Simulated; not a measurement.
# Charge state +2 of V_N in AlN (F-43m), part 2 of 2

One charge state (+2) of a vacancy in AlN (F-43m), run in a cell of 54 host atoms with 1 N taken out.

Plane-wave PAW DFT, r2SCAN; relaxation and single points of a defect supercell at fixed charge in a uniform background.

So far: The structure; Relaxing the atoms, r2SCAN.

**2. Relaxing the atoms, r2SCAN (continued)**

Level of this step: plane-wave PAW DFT, r2SCAN; relaxation of all atoms of a defect supercell at fixed charge in a uniform background.

The steps of the relaxation:

| step | energy less that of the first step (eV) | largest force component (eV/Å) |
| --- | --- | --- |
| 1 | 0.0000 | 1.6877 |
| 2 | -1.2855 | 1.8834 |
| 3 | -1.8276 | 1.2336 |
| 4 | -1.8263 | 0.9146 |
| 5 | -2.2989 | 0.3709 |
| 6 | -2.3388 | 0.0840 |
| 7 | -2.3401 | 0.0433 |
| 8 | -2.3375 | 0.0735 |
| 9 | -2.3407 | 0.0053 |

Relaxation steps 4, 8 were tried and not accepted.

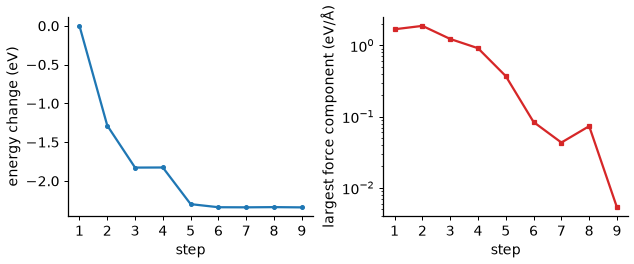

Energy and largest force along the relaxation.

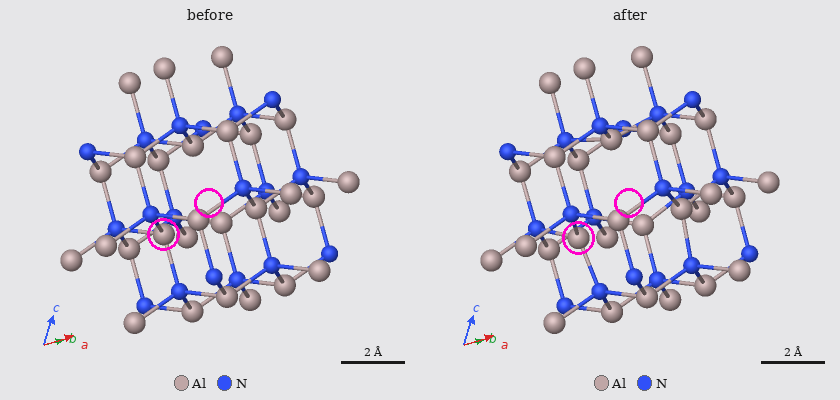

Before and after: the atoms that start within 5 Å of the centre. Al27, which moves most, is ringed if it is among them. A ring with no atom in it marks the empty centre.

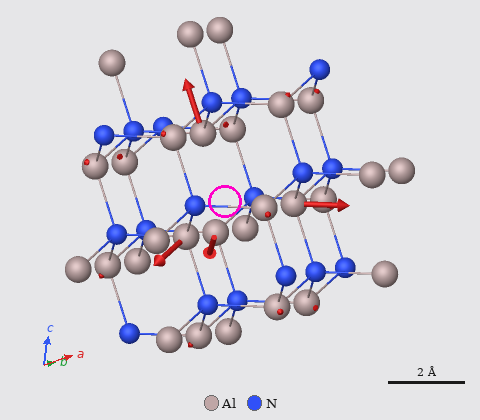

Displacements in the relaxation from the typed sites near the centre, exaggerated, the mean shift taken out; the longest in the cell stands for 0.22 Å. A ring marks the centre wherever it is empty.

The atoms that moved most (Å, from the sites as typed, ahead of the random displacement, the mean shift of all atoms taken out):

| atom | dx | dy | dz | length |
| --- | --- | --- | --- | --- |
| Al27 | -0.129 | -0.129 | -0.129 | 0.224 |
| Al32 | 0.124 | -0.125 | 0.124 | 0.215 |
| Al44 | -0.125 | 0.123 | 0.124 | 0.215 |
| Al28 | 0.123 | 0.123 | -0.125 | 0.214 |
| Al42 | -0.021 | 0.000 | -0.003 | 0.022 |
| Al30 | 0.000 | -0.021 | -0.003 | 0.021 |
| Al11 | -0.003 | 0.000 | -0.021 | 0.021 |
| Al15 | -0.003 | -0.021 | 0.000 | 0.021 |

The largest force component ends at 0.0053 eV/Å, within the tolerance of 0.02 eV/Å. The energy fell by 2.34 eV, counted from the randomly displaced start.

The atoms nearest to the centre after the run:

| atom | distance (Å) |
| --- | --- |
| Al32 | 2.103 |
| Al44 | 2.110 |
| Al28 | 2.111 |
| Al27 | 2.112 |
| N26 | 3.079 |
| N10 | 3.080 |
| N31 | 3.083 |
| N16 | 3.083 |
| N22 | 3.084 |
| N43 | 3.087 |
| N12 | 3.088 |
| N33 | 3.089 |
| N39 | 3.092 |
| N24 | 3.092 |
| N45 | 3.094 |
| N29 | 3.095 |

**3. Single point on the relaxed structure**

The relaxed structure is kept and the sampling changed to a 2×2×2 shifted mesh. This run also reports how far each state near the gap is spread, and the spin density at the nuclei.

The sampling is now a 2×2×2 shifted mesh.

qp2_M1.point/input.yaml

```yaml
crystal:
  checkpoint: "../qp2_M1.relax.run"
  host: checkpoint
total_charge: 2
basis:
  ecutwfc: 500
  xc_grid: 2
hamiltonian:
  xc: r2scan
kpoints:
  mp_grid: { grid: [2, 2, 2], shift: [0.5, 0.5, 0.5] }
magnetization:
  spin_polarized: true
  initial_magnetization: 1
  spin_locking: { lock_magnetization: hard }
scf:
  occupations: { method: fermi_dirac, width: 0.01 }
  max_iter: 60
output:
  forces: true
  eigenvalues: true
  charged_corrections:
    epsilon: 4.64
    static_epsilon: 8.52
    defect_position: [0.416667, 0.416667, 0.416667]
  eigenstates: { localisation: true }
  populations: true
  efg: {}
checkpoint:
  read: "../qp2_M1.relax.run"
  write: "../qp2_M1.point.run"
  compress: false
  write_wavefunctions: false
  write_every: 100000
```

Run with:

```console
$ dft run input.yaml --threads 4 --pin off --max-ram 7536MiB --backend cpu --events-out ev --progress --plain --runs-dir out
```

Numbers of over 12 decimals in the logs are rounded to 6 here.

Output:

```text
[...]
crystal.checkpoint: the structure is that of <dir>, a `relax` run, at its step 9: its result, under r2scan at a charge of 2 e; 53 atoms read, 0 with a starting moment; crystal.structure_sha256 for this input is
[...]
Crystal: 53 atoms, lattice volume = 563.217 Å³
Basis set: ecut = 500 eV, 14331 PW (Γ), exchange–correlation on 144×144×144 points (8 copies of the dense FFT grid, shifted against one another)
Bands: 158, of which v1, the nominal top of the filled ones, is band 105 counted from 1 (104 counted from 0)
Symmetry: 1 space group operations
[...]
k-points: 4 of 8 (time reversal used)
[...]
Stability of the state it starts from, as read at its close in the collinear treatment: not read, because the mixer in use, unlike msr1, does not test its closes by its own steps (another_mixer); its run was given moments
Starting moments: Σ|m| = 1 μB on 53 of 53 sites; this step starts from the density that it was given
[...]
SCF iter  10: F=-24694.822783 eV  HF=-24694.822783 eV  |F-HF|=3.40e-9  |Δ(HF+E_count)|=   5.98e-9  Δρ=9.39e-7 (↑9.39e-7 ↓9.34e-7)  dr2=1.30e-8  dr2_τ=1.41e-10  dr2_m=1.55e-10  M=1.000 μB ∫|m|=1.087 μB  ethr=1.80e-11  ⟨swp⟩=3.0  Hψ=2315  notcnv=0
SCF 1 converged in 10 iterations: F = -24694.822783 eV  dr2 = 1.30e-8
[...]
this state was not tested for a lower state beside it, because the mixer in use, unlike msr1, does not test its closes by its own steps (another_mixer; see scf.mixing.algorithm and scf.lower_state_search)
SCF converged after 10 iterations
Magnetization: 1.0000 μB (105.0000 up, 104.0000 down)
Absolute magnetization: 1.0914 μB (∫|ρ↑−ρ↓|, with the PAW one-centre terms)
[...]
Per-site moments (μB) at R_I (Å): [(-1.9889816474749557e-5, 0.778931), (0.000451719, 0.777684), (0.00147922, 0.777791), [... 50 left out ...]
Free energy (F): -24694.822783 eV
[...]
Internal energy: -24694.822783 eV  (E = F + TS)
E sigma→0 (E₀):  -24694.822783 eV
Fermi energy:    7.769729 (↑ 8.981327, ↓ 7.443181) eV
[...]
--- Forces (eV/Å), atoms counted from 1 ---
  atom   1  Al     0.03578500     0.03949868     0.03459401
  atom   2  N     -0.04469386    -0.04366017    -0.04576790
  [... 7 atoms left out ...]
  atom  10  N      0.01788023    -0.04987775    -0.04767577
  [... 5 atoms left out ...]
  atom  16  N     -0.04206038    -0.02349403    -0.01617766
  [... 5 atoms left out ...]
  atom  22  N     -0.04926121     0.01878991    -0.05065212
  [... 3 atoms left out ...]
  atom  26  N     -0.05035667    -0.04966605     0.01704140
  atom  27  Al     0.05666693     0.05680111     0.05533762
  atom  28  Al     0.00474323     0.00477031     0.05208192
  [... 2 atoms left out ...]
  atom  31  N     -0.01578961    -0.02159663    -0.04468976
  atom  32  Al     0.00029989     0.05268219     0.00042991
  [... 10 atoms left out ...]
  atom  43  N     -0.02408672    -0.01608227    -0.04089427
  atom  44  Al     0.05050965     0.00282631     0.00255820
  [... 9 atoms left out ...]
  max |Σ_I F_I| component: 9.71e-2 eV/Å
--- PAW observables at the nuclei: V_zz in 10²¹ V/m², potentials from the cell's mean, atoms counted from 1 ---
  [... 18 lines on atoms farther from the defect left out ...]
  atom  10  N  V_zz =    +1.009686   η = 0.6538   by run symmetry: allowed
            electrostatic potential = -516.217912 V   contact ρ = 1409.245775 e/Å³   contact ρ_s (e/Å³): all electrons +0.077495, valence +0.105277
  [... 10 lines on atoms farther from the defect left out ...]
  atom  16  N  V_zz =    +0.983659   η = 0.6712   by run symmetry: allowed
[...]
atom  22  N  V_zz =    +1.010625   η = 0.6528   by run symmetry: allowed
[...]
atom  26  N  V_zz =    +1.010219   η = 0.6520   by run symmetry: allowed
[...]
atom  27  Al V_zz =    +7.732729   η = 0.0004   by run symmetry: allowed
[...]
atom  28  Al V_zz =    +7.588730   η = 0.0206   by run symmetry: allowed
[...]
atom  31  N  V_zz =    +0.983776   η = 0.6709   by run symmetry: allowed
[...]
atom  32  Al V_zz =    +7.593756   η = 0.0201   by run symmetry: allowed
[...]
atom  43  N  V_zz =    +0.985372   η = 0.6695   by run symmetry: allowed
[...]
atom  44  Al V_zz =    +7.591273   η = 0.0198   by run symmetry: allowed
[...]
--- Charged-cell corrections in eV (Makov–Payne, q = +2.000 e, ε = 4.640 of the electrons, 8.520 with the ions) ---
[...]
E_corr1          = +2.170758  (monopole, q²α_M/2εL)
  F Makov-Payne    = n/a  (the rows are of the electrons' constant alone; dft place-levels tells what screens the charge)
[...]
--- Band table (eV; the first three rows and the last of 8) ---
[...]
[... further k-points left out ...]
--- Löwdin populations: 53 sites ---
  site symbol       q [e]    m [muB]
     0     Al      1.8507    -0.0000
     1      N      6.0380     0.0005
  [... 7 atoms left out ...]
     9      N      6.0364     0.0263
  [... 5 atoms left out ...]
    15      N      6.0357     0.0271
  [... 5 atoms left out ...]
    21      N      6.0364     0.0262
  [... 3 atoms left out ...]
    25      N      6.0364     0.0263
    26     Al      1.9180     0.1520
    27     Al      1.9234     0.1578
  [... 2 atoms left out ...]
    30      N      6.0357     0.0271
    31     Al      1.9232     0.1575
  [... 10 atoms left out ...]
    42      N      6.0357     0.0271
    43     Al      1.9233     0.1577
  [... 9 atoms left out ...]
  spilling = 0.008358 (of n_electrons = 209.000000)
```

Elapsed: 1.9 min, on 4 threads of Arm Neoverse V1, shared host; peak memory 2.9 GiB; 7.3 min of CPU time.

Under r2SCAN at a 2×2×2 shifted mesh the largest force component on this structure is 0.06 eV/Å.

From eigenstates.tsv, first k-point; energies on the run's zero. The participation number counts the atoms that a state is spread over, of 53; bands count from 0.

| spin | band | energy (eV) | occupation | participation | largest share on | share |
| --- | --- | --- | --- | --- | --- | --- |
| down | 98 | 6.197 | 1.00 | 26.7 | N47 | 0.07 |
| down | 99 | 6.199 | 1.00 | 29.9 | N6 | 0.05 |
| down | 100 | 6.285 | 1.00 | 28.2 | N41 | 0.05 |
| down | 101 | 6.285 | 1.00 | 28.2 | N47 | 0.06 |
| down | 102 | 6.534 | 1.00 | 23.6 | N47 | 0.07 |
| down | 103 | 6.534 | 1.00 | 23.6 | N14 | 0.07 |
| down | 104 | 8.345 | 0.00 | 10.1 | Al28 | 0.15 |
| down | 105 | 11.405 | 0.00 | 25.7 | Al27 | 0.13 |
| down | 106 | 11.621 | 0.00 | 37.4 | Al27 | 0.08 |
| down | 107 | 11.698 | 0.00 | 44.6 | Al32 | 0.05 |
| down | 108 | 11.698 | 0.00 | 44.6 | Al7 | 0.05 |
| up | 99 | 6.186 | 1.00 | 26.4 | N14 | 0.06 |
| up | 100 | 6.276 | 1.00 | 27.3 | N35 | 0.06 |
| up | 101 | 6.276 | 1.00 | 27.3 | N47 | 0.06 |
| up | 102 | 6.528 | 1.00 | 23.2 | N47 | 0.07 |
| up | 103 | 6.529 | 1.00 | 23.2 | N14 | 0.07 |
| up | 104 | 6.832 | 1.00 | 12.4 | Al28 | 0.13 |
| up | 105 | 11.064 | 0.00 | 13.1 | Al27 | 0.22 |
| up | 106 | 11.507 | 0.00 | 10.9 | Al28 | 0.21 |
| up | 107 | 11.507 | 0.00 | 10.9 | Al32 | 0.22 |
| up | 108 | 11.566 | 0.00 | 41.8 | Al27 | 0.05 |
| up | 109 | 11.710 | 0.00 | 44.0 | Al32 | 0.05 |

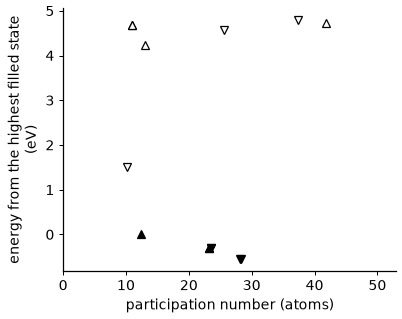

States next to the filling edge at the first k-point: energy against spread. Filled marks are occupied, open marks empty; triangles up and down are the spins.

Under r2SCAN at the first k-point of a 2×2×2 shifted mesh, the highest filled state is spin up, spread over 12 of 53 atoms, and the lowest empty one, 1.51 eV above it, is spin down, spread over 10 of 53 atoms.

Valence electrons by atom (Löwdin), nearest atoms first, with the excess over far atoms of the same element, which can also hold differences between inequivalent host sites (the log counts sites from 0):

| atom | distance from the centre (Å) | electrons | excess |
| --- | --- | --- | --- |
| Al32 | 2.10 | 1.923 | 0.070 |
| Al44 | 2.11 | 1.923 | 0.070 |
| Al28 | 2.11 | 1.923 | 0.070 |
| Al27 | 2.11 | 1.918 | 0.065 |
| N26 | 3.08 | 6.036 | -0.008 |
| N10 | 3.08 | 6.036 | -0.008 |
| N31 | 3.08 | 6.036 | -0.009 |
| N16 | 3.08 | 6.036 | -0.009 |

The atoms' spheres hold 0.29 of the 1 μB, none over 0.03 μB.

Contact couplings A = (2/3) μ0 ge μB gN μN ρs / (2S h), for each element's most abundant magnetic isotope:

| atom | isotope | distance from the centre (Å) | contact spin density (e/Å³) | A (MHz) |
| --- | --- | --- | --- | --- |
| Al28 | 27Al | 2.11 | 0.164 | 28.4 |
| Al44 | 27Al | 2.11 | 0.164 | 28.3 |
| Al32 | 27Al | 2.10 | 0.163 | 28.1 |
| Al27 | 27Al | 2.11 | 0.153 | 26.4 |
| Al21 | 27Al | 4.76 | 0.0603 | 10.4 |
| Al9 | 27Al | 4.76 | 0.0602 | 10.4 |
| Al25 | 27Al | 4.76 | 0.0602 | 10.4 |
| Al3 | 27Al | 4.76 | 0.0554 | 9.6 |
| Al19 | 27Al | 4.76 | 0.0554 | 9.6 |
| Al7 | 27Al | 4.76 | 0.0553 | 9.6 |

From the caveats of place-levels on the r2SCAN run of this state at a 2×2×2 shifted mesh, each cut to its opening words:

- charge +2 (1 μB): it parts from the run at its places by a charge that spreads by about 1.5 Å along one vector (1.3 Å or more is wide), by its potential at epsilon 4.64, taken [...]
- charge +2 (1 μB): its alignment with the host at atomic sites is doubtful: the mean over the far sites moves by -0.2784 eV from their farther parts to their nearer, more than [...]
- charge +2 (1 μB): flagged: stability check not made

**4. What came out**

```
charge                                                                 : +2
total moment                                                           : 1.00 μB, locked in the input
energy gained in the first finished relaxation of this state as set up : 2.34 eV, from the randomly displaced start
largest displacement from the ideal sites                              : 0.22 Å
atoms nearest to the centre                                            : Al 2.10, Al 2.11, Al 2.11, Al 2.11, N 3.08, N 3.08, N 3.08, N 3.08, N 3.08, N 3.09, N 3.09, N 3.09, N 3.09, N 3.09 Å
correction by place-levels, image charge and alignment (r2SCAN)        : 0.76 eV
highest filled state at the first k-point                              : spin up, spread over 12 of 53 atoms
lowest empty state at the first k-point                                : 1.51 eV above it, spin down, spread over 10 of 53 atoms
largest contact hyperfine coupling                                     : 28 MHz (27Al, Al28)
```

**Reading.** At charge +2 the cell relaxes by 2.34 eV from its start (a figure that depends in part on that start) in its first finished relaxation; after the last one (r2SCAN) atoms stand up to 0.22 Å from the ideal sites; at the first k-point the highest filled state is spread over 12 of 53 atoms and the lowest empty one lies 1.51 eV above it. place-levels (r2SCAN) holds charge +2 at 1 μB, and puts (+3/+2) at -0.21 eV and (+2/+1) at 0.39 eV above the valence top, with a gap of 3.93 eV. The energy fell by 2.341 eV from the randomly displaced start; against the sites as typed, Al27 ends farthest off, by 0.22 Å, once the mean shift is taken out. Against a neutral run at the same places, place-levels reads the difference in charge as wide (1.48 Å where it is widest against the cell, wide from 1.31 Å); the carrier so read can be that of either run. Limits: r2SCAN makes the gap too small and tends to spread out bound carriers.

[Logs are printed without paths, hosts, clocks, repeated set-up lines and the standing remarks that a program may print on its own settings, such as how far it seeks lower states.]

[Hosts, paths, dates, database ids (printed as entryN), source tags and the programs' standing remarks are cut or masked in the printed files.]

[A defect's name tells the site on which it was built; relaxed atoms can leave that site.]

[For some hosts the program warned that the k-mesh of the response run may be too coarse for force constants and the static dielectric constant; such warnings are not shown here.]
